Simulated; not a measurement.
**PN (triplet): one geometry, many settings**

Aim: run PN (triplet) at one geometry under a spread of methods and options, and see what each costs and gives.

Program: an electronic-structure code, Gaussian basis. Level of theory: the settings change from run to run. These are calculated values, not measurements.

9 further runs of the same task are left out: 2 that didn't finish, 7 set aside as unsound or not needed. Runs told in other sessions of the task aren't counted.

### Step 1. The geometry

The geometry is a PBE0/def2-TZVP stationary point (not a proven minimum) of the parent state, kept for this charge and spin.

2 atoms, charge 0, spin multiplicity 3.

Atoms are counted from 1 here; the program's logs count them from 0.

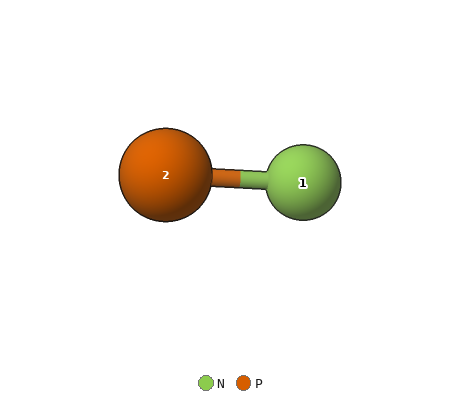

The geometry (nitrogen green, phosphorus orange); atoms are numbered from 1 in the order of the file.

### Step 2. NEVPT4(SD)(4,3)/6-31G

The input, in.yaml:

```yaml
crystal:
  periodic: [false, false, false]
  atoms:
    - {symbol: N, position_ang: [0.000000, 0.000000, 0.000000]}
    - {symbol: P, position_ang: [0.000000, 0.000000, 1.479400]}
basis:
  gaussian: {orbitals: 6-31G}
magnetization: {spin_polarized: false, initial_magnetization: 2}
correlation: {method: fic_nevpt4_sd, electrons: outside_noble_gas, active_space: {window: {electrons: 4, orbitals: 3}, states: [{multiplicity: 3, weights: [1, 0.5]}]}}
accuracy: high
scf: {lower_state_search: light}
```

Run with:

```
$ dft run in.yaml --threads 1 --pin off --events-out ev --progress --plain --max-ram 2393MiB
```

The log of the run:

```text
Functional definition: HF
  name "HF"
  cite "Fock, Z. Phys. 61, 126 (1930) doi:10.1007/BF01340294"
  parent pbe
  exchange = exact_x
  correlation = 0
463 factors; integrals over basis functions are off by at most 3.5e-9 eV
mean field evaluation 1: about -10743.5193 eV, gradient 2.2e1 eV
mean field evaluation 2: about -10743.6370 eV, gradient 2.3e1 eV
mean field evaluation 4: about -10745.9421 eV, gradient 3.1e0 eV
mean field evaluation 8: about -10746.2431 eV, gradient 3.1e-1 eV
mean field evaluation 16: about -10746.2468 eV, gradient 1.6e-8 eV
mean field evaluation 32: about -10746.7852 eV, gradient 1.1e-4 eV
mean field evaluation 64: about -10745.9273 eV, gradient 1.7e-6 eV
mean field evaluation 96: about -10746.2468 eV, gradient 5.1e-3 eV
mean field evaluation 128: about -10745.9273 eV, gradient 7.4e-5 eV
mean field evaluation 160: about -10746.2468 eV, gradient 3.7e-2 eV
mean field evaluation 192: about -10746.2468 eV, gradient 3.1e-5 eV
mean field -10746.78523057 eV, -394.9370727907 hartree, gradient 1.0e-8 eV, S^2 2.000000; 13 other end points of the search recorded, 0 dependent functions left out
reference -10746.78523057 eV, -394.9370727907 hartree; 12, 10 occupied and 10, 12 virtual orbitals, 463 factors
state -10746.76504878 eV, -394.9363311238 hartree
state -10746.07075748 eV, -394.9108163889 hartree
state -10746.76504878 eV, -394.9363311238 hartree; corrected -10750.64089903 eV, -395.0787659932 hartree
state -10746.07075748 eV, -394.9108163889 hartree; corrected -10750.73726068 eV, -395.0823072184 hartree
Total energy: -10750.67301958 eV, -395.0799464016 hartree
```

Run time: 1.6 s. Hardware: 1 thread of Arm Neoverse V1, shared host.

From the report: 5 determinants; active occupations (of the averaged states) 1.67, 1.33, 1.00.

### Step 3. NEVPT4(SD)(2,7)/6-31G

The input, in.yaml:

```yaml
crystal:
  periodic: [false, false, false]
  atoms:
    - {symbol: N, position_ang: [0.000000, 0.000000, 0.000000]}
    - {symbol: P, position_ang: [0.000000, 0.000000, 1.479400]}
basis:
  gaussian: {orbitals: 6-31G}
magnetization: {spin_polarized: false, initial_magnetization: 2}
correlation: {method: fic_nevpt4_sd, electrons: outside_noble_gas, active_space: {window: {electrons: 2, orbitals: 7}}}
scf: {lower_state_search: off}
```

The command is unchanged.

The log of the run:

```text
Functional definition: HF
  name "HF"
  cite "Fock, Z. Phys. 61, 126 (1930) doi:10.1007/BF01340294"
  parent pbe
  exchange = exact_x
  correlation = 0
these checks for a lower state are left out or cut short: stability, starts, cluster_reference, orbital_swaps, neighbouring_geometries, increment
272 factors; integrals over basis functions are off by at most 1.1e-4 eV
mean field evaluation 1: about -10743.5395 eV, gradient 2.2e1 eV
mean field evaluation 2: about -10743.6396 eV, gradient 2.3e1 eV
mean field evaluation 4: about -10745.9418 eV, gradient 3.1e0 eV
mean field evaluation 8: about -10746.2430 eV, gradient 3.0e-1 eV
mean field evaluation 16: about -10746.2467 eV, gradient 1.2e-4 eV
mean field -10746.24666020 eV, -394.9172806948 hartree, gradient 3.6e-6 eV, S^2 2.000000; 0 other end points of the search recorded, 0 dependent functions left out
reference -10746.24666020 eV, -394.9172806948 hartree; 12, 10 occupied and 10, 12 virtual orbitals, 272 factors
state -10746.78826563 eV, -394.9371843273 hartree
state -10746.78826563 eV, -394.9371843273 hartree; corrected -10750.58879291 eV, -395.0768511285 hartree
WARN: 5 active orbitals are nearly empty or full. The corrections depend on them more than the energy does, and are more stable in an active space without them
Total energy: -10750.58879291 eV, -395.0768511285 hartree
Checks for a lower state left out: stability, starts, cluster_reference, orbital_swaps, neighbouring_geometries, increment
```

Run time: 1.7 s. Hardware: 1 thread of Arm Neoverse V1, shared host.

From the report: 29 determinants; active occupations 1.00, 1.00, 0.00, 0.00, 0.00, 0.00, 0.00. The report marks this result as in doubt.

### Step 4. MRCISD+Q(8,5)/6-31G

The input, in.yaml:

```yaml
crystal:
  periodic: [false, false, false]
  atoms:
    - {symbol: N, position_ang: [0.000000, 0.000000, 0.000000]}
    - {symbol: P, position_ang: [0.000000, 0.000000, 1.479400]}
basis:
  gaussian: {orbitals: 6-31G}
magnetization: {spin_polarized: false, initial_magnetization: 2}
correlation: {method: fic_mrcisd_q, electrons: all, active_space: {window: {electrons: 8, orbitals: 5}}}
accuracy: high
```

Same command.

The log of the run:

```text
Functional definition: HF
  name "HF"
  cite "Fock, Z. Phys. 61, 126 (1930) doi:10.1007/BF01340294"
  parent pbe
  exchange = exact_x
  correlation = 0
463 factors; integrals over basis functions are off by at most 3.5e-9 eV
mean field evaluation 1: about -10743.5193 eV, gradient 2.2e1 eV
mean field evaluation 2: about -10743.6370 eV, gradient 2.3e1 eV
mean field evaluation 4: about -10745.9421 eV, gradient 3.1e0 eV
mean field evaluation 8: about -10746.2431 eV, gradient 3.1e-1 eV
mean field evaluation 16: about -10746.2468 eV, gradient 1.6e-8 eV
mean field evaluation 32: about -10746.7852 eV, gradient 1.1e-4 eV
mean field evaluation 64: about -10745.9273 eV, gradient 1.7e-6 eV
mean field evaluation 96: about -10746.2468 eV, gradient 5.1e-3 eV
mean field evaluation 128: about -10745.9273 eV, gradient 7.4e-5 eV
mean field evaluation 160: about -10746.2468 eV, gradient 3.7e-2 eV
mean field evaluation 192: about -10746.2468 eV, gradient 3.1e-5 eV
mean field -10746.78523057 eV, -394.9370727907 hartree, gradient 1.0e-8 eV, S^2 2.000000; 13 other end points of the search recorded, 0 dependent functions left out
reference -10746.78523057 eV, -394.9370727907 hartree; 12, 10 occupied and 10, 12 virtual orbitals, 463 factors
state -10746.79708813 eV, -394.9375085481 hartree
contracted CI cycle   1: correlation 0.00000000 eV, 0.0000000000 hartree, residual 1.63e1 eV
contracted CI cycle   2: correlation -3.49190552 eV, -0.1283251608 hartree, residual 3.19e0 eV
contracted CI cycle   3: correlation -3.72542895 eV, -0.1369069888 hartree, residual 1.19e0 eV
contracted CI cycle   4: correlation -3.77264002 eV, -0.1386419635 hartree, residual 6.63e-1 eV
contracted CI cycle   5: correlation -3.78459424 eV, -0.1390812730 hartree, residual 2.88e-1 eV
contracted CI cycle   6: correlation -3.78707839 eV, -0.1391725637 hartree, residual 1.55e-1 eV
contracted CI cycle   7: correlation -3.78767165 eV, -0.1391943656 hartree, residual 6.79e-2 eV
contracted CI cycle   8: correlation -3.78777401 eV, -0.1391981273 hartree, residual 2.27e-2 eV
contracted CI cycle   9: correlation -3.78778285 eV, -0.1391984523 hartree, residual 6.99e-3 eV
contracted CI cycle  10: correlation -3.78778361 eV, -0.1391984802 hartree, residual 1.93e-3 eV
contracted CI cycle  11: correlation -3.78778367 eV, -0.1391984826 hartree, residual 5.74e-4 eV
contracted CI cycle  12: correlation -3.78778368 eV, -0.1391984828 hartree, residual 1.80e-4 eV
contracted CI cycle  13: correlation -3.78778368 eV, -0.1391984828 hartree, residual 6.08e-5 eV
contracted CI cycle  14: correlation -3.78778368 eV, -0.1391984828 hartree, residual 2.52e-5 eV
contracted CI cycle  15: correlation -3.78778368 eV, -0.1391984828 hartree, residual 1.31e-5 eV
contracted CI cycle  16: correlation -3.78778368 eV, -0.1391984828 hartree, residual 6.79e-6 eV
contracted CI cycle  17: correlation -3.78778368 eV, -0.1391984828 hartree, residual 2.90e-6 eV
contracted CI cycle  18: correlation -3.78778368 eV, -0.1391984828 hartree, residual 9.14e-7 eV
contracted CI cycle  19: correlation -3.78778368 eV, -0.1391984828 hartree, residual 2.91e-7 eV
contracted CI cycle  20: correlation -3.78778368 eV, -0.1391984828 hartree, residual 8.44e-8 eV
state -10746.79708813 eV, -394.9375085481 hartree; corrected -10751.07134847 eV, -395.0945847184 hartree
WARN: 1 active orbitals are nearly empty or full. The corrections depend on them more than the energy does, and are more stable in an active space without them
Total energy: -10751.07134847 eV, -395.0945847184 hartree
```

It took 2.2 s on 1 thread of Arm Neoverse V1, shared host.

From the report: 9 determinants; active occupations 2.00, 2.00, 2.00, 1.00, 1.00. The report marks this result as in doubt.

### Step 5. BCCD(T) on UHF/def2-mTZVP

The input, in.yaml:

```yaml
crystal:
  periodic: [false, false, false]
  atoms:
    - {symbol: N, position_ang: [0.000000, 0.000000, 0.000000]}
    - {symbol: P, position_ang: [0.000000, 0.000000, 1.479400]}
basis:
  gaussian: {orbitals: def2-mTZVP}
magnetization: {spin_polarized: true, initial_magnetization: 2}
correlation: {method: bccd_t, electrons: all, diis_vectors: 12}
scf: {omitted_lower_state_checks: [cluster_reference]}
```

Same command.

The log of the run:

```text
Functional definition: HF
  name "HF"
  cite "Fock, Z. Phys. 61, 126 (1930) doi:10.1007/BF01340294"
  parent pbe
  exchange = exact_x
  correlation = 0
these checks for a lower state are left out or cut short: cluster_reference
328 factors; integrals over basis functions are off by at most 1.1e-3 eV
mean field evaluation 1: about -10746.9714 eV, gradient 2.0e1 eV
mean field evaluation 2: about -10746.9768 eV, gradient 2.0e1 eV
mean field evaluation 4: about -10749.3642 eV, gradient 3.0e0 eV
mean field evaluation 8: about -10749.7713 eV, gradient 6.0e-1 eV
mean field evaluation 16: about -10749.8152 eV, gradient 1.7e-6 eV
mean field evaluation 32: about -10748.8018 eV, gradient 1.2e1 eV
mean field evaluation 64: about -10748.8018 eV, gradient 1.2e1 eV
mean field evaluation 96: about -10749.7520 eV, gradient 9.3e-1 eV
mean field evaluation 128: about -10750.4555 eV, gradient 3.7e-1 eV
mean field evaluation 160: about -10750.2407 eV, gradient 2.7e0 eV
mean field -10750.46872981 eV, -395.0724388911 hartree, gradient 2.5e-6 eV, S^2 2.161601; 17 other end points of the search recorded, 0 dependent functions left out
reference -10750.46872981 eV, -395.0724388911 hartree; 12, 10 occupied and 29, 31 virtual orbitals, 328 factors
second order -6.91750872 eV of doubles, -0.00000000 eV of singles
cycle   1  -7.41877213 eV  change   -5.0e-1 eV  update   8.2e-2
cycle   2  -7.76001424 eV  change   -3.4e-1 eV  update   4.5e-2
cycle   3  -7.85637825 eV  change   -9.6e-2 eV  update   3.3e-2
cycle   4  -7.86347634 eV  change   -7.1e-3 eV  update   2.2e-2
cycle   5  -7.86229331 eV  change    1.2e-3 eV  update   9.8e-3
cycle   6  -7.86088592 eV  change    1.4e-3 eV  update   5.1e-3
cycle   7  -7.86311290 eV  change   -2.2e-3 eV  update   2.7e-3
cycle   8  -7.86533995 eV  change   -2.2e-3 eV  update   1.7e-3
cycle   9  -7.86906236 eV  change   -3.7e-3 eV  update   1.1e-3
cycle  10  -7.86941390 eV  change   -3.5e-4 eV  update   4.9e-4
cycle  11  -7.87016112 eV  change   -7.5e-4 eV  update   2.9e-4
cycle  12  -7.87033856 eV  change   -1.8e-4 eV  update   1.5e-4
cycle  13  -7.87032421 eV  change    1.4e-5 eV  update   5.1e-5
cycle  14  -7.87027938 eV  change    4.5e-5 eV  update   1.9e-5
cycle  15  -7.87029988 eV  change   -2.1e-5 eV  update   7.7e-6
perturbative correction -0.34671731 eV, -0.0127416259 hartree
Total energy: -10758.68574700 eV, -395.3744087031 hartree
Checks for a lower state left out: cluster_reference
```

It took 3.6 s on 1 thread of Arm Neoverse V1, shared host.

From the report: ⟨S²⟩ of the determinant 2.162 (pure triplet: 2.00); correlation -8.2170 eV; largest double amplitude 0.14.

### Step 6. CASSCF(8,5)/def2-mTZVP

The input, in.yaml:

```yaml
crystal:
  periodic: [false, false, false]
  atoms:
    - {symbol: N, position_ang: [0.000000, 0.000000, 0.000000]}
    - {symbol: P, position_ang: [0.000000, 0.000000, 1.479400]}
basis:
  gaussian: {orbitals: def2-mTZVP}
magnetization: {spin_polarized: false, initial_magnetization: 2}
correlation: {active_space: {window: {electrons: 8, orbitals: 5}}}
accuracy: high
output: {forces: true}
```

Same command.

The log of the run:

```text
Functional definition: HF
  name "HF"
  cite "Fock, Z. Phys. 61, 126 (1930) doi:10.1007/BF01340294"
  parent pbe
  exchange = exact_x
  correlation = 0
646 factors; integrals over basis functions are off by at most 3.9e-9 eV
mean field evaluation 1: about -10746.5278 eV, gradient 2.6e1 eV
mean field evaluation 2: about -10746.5320 eV, gradient 2.6e1 eV
mean field evaluation 4: about -10749.0241 eV, gradient 2.7e0 eV
mean field evaluation 8: about -10749.3475 eV, gradient 3.8e-1 eV
mean field evaluation 16: about -10749.4221 eV, gradient 1.1e0 eV
mean field evaluation 32: about -10750.2202 eV, gradient 1.5e-2 eV
mean field evaluation 64: about -10750.0736 eV, gradient 1.2e0 eV
mean field evaluation 96: about -10749.3885 eV, gradient 2.1e-4 eV
mean field evaluation 128: about -10749.3445 eV, gradient 6.7e-2 eV
mean field -10750.21489550 eV, -395.0631106521 hartree, gradient 1.8e-8 eV, S^2 2.000000; 11 other end points of the search recorded, 0 dependent functions left out
reference -10750.21489550 eV, -395.0631106521 hartree; 12, 10 occupied and 29, 31 virtual orbitals, 646 factors
state -10750.22845763 eV, -395.0636090514 hartree
the calculation of the forces begins
Total energy: -10750.22845763 eV, -395.0636090514 hartree
Atom 0 at     0.000000     0.000000     0.000000 Å, force     0.000000    -0.000000    -7.654772 eV/Å
Atom 1 at     0.000000     0.000000     1.479400 Å, force    -0.000000     0.000000     7.654772 eV/Å
Dipole moment:    -0.000000    -0.000000     0.408862 e Å
```

Run time: 4.9 s. Hardware: 1 thread of Arm Neoverse V1, shared host.

From the report: 25 determinants; active occupations 2.00, 2.00, 2.00, 1.00, 1.00.

### Step 7. NEVPT2(8,6)/6-31G

The input, in.yaml:

```yaml
crystal:
  periodic: [false, false, false]
  atoms:
    - {symbol: N, position_ang: [0.000000, 0.000000, 0.000000]}
    - {symbol: P, position_ang: [0.000000, 0.000000, 1.479400]}
basis:
  gaussian: {orbitals: 6-31G}
magnetization: {spin_polarized: false, initial_magnetization: 2}
hamiltonian: {pseudopotentials: {relativity: scalar}}
correlation: {method: sc_nevpt2, electrons: valence, active_space: {window: {electrons: 8, orbitals: 6}}}
output: {forces: true}
```

The command is unchanged.

The log of the run:

```text
Functional definition: HF
  name "HF"
  cite "Fock, Z. Phys. 61, 126 (1930) doi:10.1007/BF01340294"
  parent pbe
  exchange = exact_x
  correlation = 0
275 factors; integrals over basis functions are off by at most 8.9e-5 eV
mean field evaluation 1: about -10764.2430 eV, gradient 2.2e1 eV
mean field evaluation 2: about -10764.3425 eV, gradient 2.3e1 eV
mean field evaluation 4: about -10766.6307 eV, gradient 3.1e0 eV
mean field evaluation 8: about -10766.9264 eV, gradient 3.0e-1 eV
mean field evaluation 16: about -10766.9300 eV, gradient 1.9e-6 eV
mean field evaluation 32: about -10766.0661 eV, gradient 7.6e0 eV
mean field evaluation 64: about -10766.7130 eV, gradient 8.3e-1 eV
mean field evaluation 96: about -10767.4792 eV, gradient 1.1e-1 eV
mean field evaluation 128: about -10764.3328 eV, gradient 2.3e1 eV
mean field evaluation 160: about -10764.2424 eV, gradient 2.2e1 eV
mean field -10767.47936515 eV, -395.6975682097 hartree, gradient 3.2e-6 eV, S^2 2.000000; 12 other end points of the search recorded, 0 dependent functions left out
reference -10767.47936515 eV, -395.6975682097 hartree; 12, 10 occupied and 10, 12 virtual orbitals, 275 factors
state -10769.05150946 eV, -395.7553434474 hartree
state -10769.05150946 eV, -395.7553434474 hartree; corrected -10771.41052478 eV, -395.8420356613 hartree
state -10768.86018316 eV, -395.7483123354 hartree
state -10768.86018316 eV, -395.7483123354 hartree; corrected -10771.16865426 eV, -395.8331470836 hartree
state -10769.05150946 eV, -395.7553434474 hartree; corrected -10771.41052478 eV, -395.8420356613 hartree
the calculation of the forces begins
Total energy: -10771.41052478 eV, -395.8420356613 hartree
Relativity: scalar
Atom 0 at     0.000000     0.000000     0.000000 Å, force     0.000000     0.000000   -14.775273 eV/Å
Atom 1 at     0.000000     0.000000     1.479400 Å, force    -0.000000    -0.000000    14.775273 eV/Å
Dipole moment:     0.000000    -0.000000     0.319813 e Å
```

Run time: 1.2 s. Hardware: 1 thread of Arm Neoverse V1, shared host.

From the report: 57 determinants; active occupations 2.00, 1.99, 1.43, 1.43, 0.57, 0.57.

### Step 8. CASSCF(4,7)/6-31G*

The input, in.yaml:

```yaml
crystal:
  periodic: [false, false, false]
  atoms:
    - {symbol: N, position_ang: [0.000000, 0.000000, 0.000000]}
    - {symbol: P, position_ang: [0.000000, 0.000000, 1.479400]}
basis:
  gaussian: {orbitals: "6-31G*"}
magnetization: {spin_polarized: false, initial_magnetization: 2}
hamiltonian: {pseudopotentials: {relativity: scalar}}
correlation: {active_space: {window: {electrons: 4, orbitals: 7}}}
output: {forces: true}
```

The command is unchanged.

The log of the run:

```text
Functional definition: HF
  name "HF"
  cite "Fock, Z. Phys. 61, 126 (1930) doi:10.1007/BF01340294"
  parent pbe
  exchange = exact_x
  correlation = 0
302 factors; integrals over basis functions are off by at most 1.3e-3 eV
mean field evaluation 1: about -10766.4584 eV, gradient 2.3e1 eV
mean field evaluation 2: about -10766.4908 eV, gradient 2.3e1 eV
mean field evaluation 4: about -10768.6395 eV, gradient 2.7e0 eV
mean field evaluation 8: about -10768.9109 eV, gradient 1.1e0 eV
mean field evaluation 16: about -10768.9300 eV, gradient 2.5e-6 eV
mean field evaluation 32: about -10768.9022 eV, gradient 1.1e1 eV
mean field evaluation 64: about -10768.8035 eV, gradient 5.6e0 eV
mean field evaluation 96: about -10769.6548 eV, gradient 1.3e0 eV
mean field evaluation 128: about -10761.1259 eV, gradient 2.9e1 eV
mean field evaluation 160: about -10765.0527 eV, gradient 3.4e1 eV
mean field -10769.82174253 eV, -395.7836489905 hartree, gradient 2.6e-6 eV, S^2 2.000000; 12 other end points of the search recorded, 0 dependent functions left out
reference -10769.82174253 eV, -395.7836489905 hartree; 12, 10 occupied and 22, 24 virtual orbitals, 302 factors
state -10771.39938709 eV, -395.8416263587 hartree
the calculation of the forces begins
Total energy: -10771.39938709 eV, -395.8416263587 hartree
Relativity: scalar
Atom 0 at     0.000000     0.000000     0.000000 Å, force    -0.000000     0.000000    -9.551442 eV/Å
Atom 1 at     0.000000     0.000000     1.479400 Å, force     0.000000    -0.000000     9.551442 eV/Å
Dipole moment:     0.000000    -0.000000     0.294291 e Å
```

Wall time 3.5 s (1 thread of Arm Neoverse V1, shared host).

From the report: 441 determinants; active occupations 1.47, 1.43, 0.57, 0.53, 0.01, 0.01, 0.00.

(Part 1 of 2 ends here.)
